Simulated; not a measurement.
# Relaxation around a Zn vacancy in ZnO

A Zn vacancy in ZnO, a crystal with space group P6₃mc: charge state −1, in a supercell of 71 atoms whose total spin moment was set to 1 μB. The atoms were relaxed with r²SCAN.

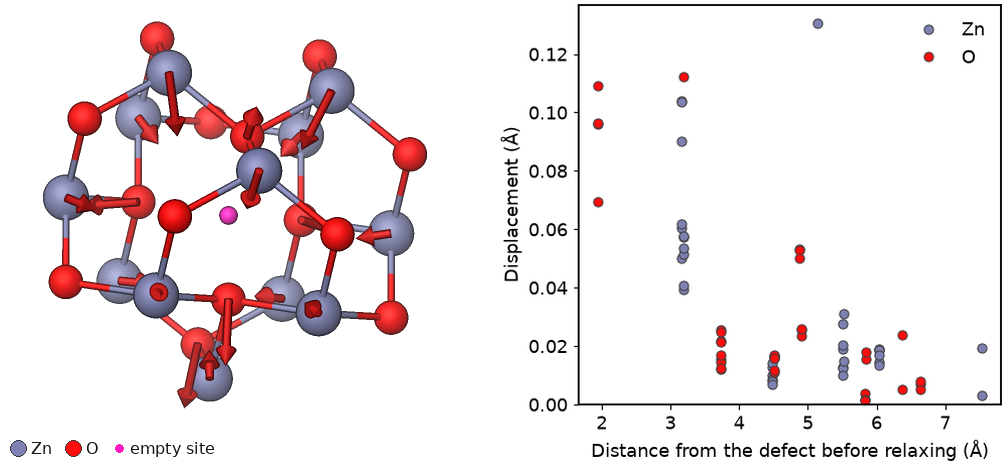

Left: the surroundings of the defect before relaxing, with arrows 13 times as long as the displacements. Right: how far each atom moves.

The nearest neighbours of the empty site are four O. Their distance from it grows from 1.94 to 2.03 Å on average. The largest displacement is 0.13 Å; beyond 4.8 Å, half the shortest distance between a defect and its periodic image, no atom moves by more than 0.14 Å.

Run time: 4.7 min on 8 threads of Arm Neoverse V2, shared host (relaxation of atoms, r2SCAN, spin-polarised, Zn35O36, 71 atoms, charge -1, k-mesh 1×1×1, cutoff 500 eV).
